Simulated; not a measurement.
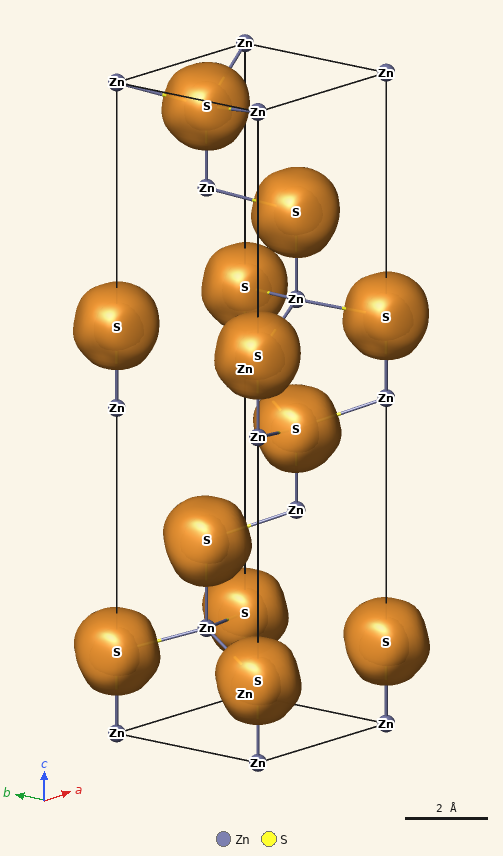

The picture shows: ZnS. Isosurface of the electron localisation function at 0.75 (orange), seen at an oblique angle. Core shells and regions of very low density are left out. Sticks mark near contacts.

Space group P6₃mc; changed on purpose from its base cell (shift of Zn3 along [0 0 1], its symmetry partners moved alike: -0.185 A in the relaxed cell; c/a of the conventional cell at fixed volume 4.6455); not relaxed (largest force 0.9 eV/Å).

The calculation used DFT PBEsol, scalar-relativistic, plane waves, PAW.

Core electrons are frozen (PAW), and the valence fields are smoothed inside the atomic spheres.

Q: What do the ELF domains correspond to?

A: The surface consists of six regions wrapped around S (the valence shell of each), counted in one cell of 12 atoms. Any copies at cell faces, edges or corners count once. Along the contacts the grid gives the following. Zn–S (2.24 Å): the ELF peaks at about 0.90 in the valence shell of S, 0.8 Å from its nucleus, and is about 0.55 at the midpoint. Zn–S (2.30 Å): the ELF peaks at about 0.90 in the valence shell of S, 0.8 Å from its nucleus, and is about 0.55 at the midpoint.

Q: Does the calculation make it a metal, or give it a gap?

A: It is gapped, with a Kohn–Sham gap of 1.9 eV on the k-point mesh (the band edges may lie off the mesh, which would make the gap smaller).

Timing: the PBEsol single point behind this (12 atoms in its input) took 20 s (wall time) on 4 threads of Arm Neoverse V1, with a peak memory of 0.95 GiB. The command was `dft run input.yaml --threads 4 --pin off --max-ram 8192MiB --backend cpu --events-out ev --progress --plain --runs-dir out`. The host was shared with other jobs. The program was a development build.
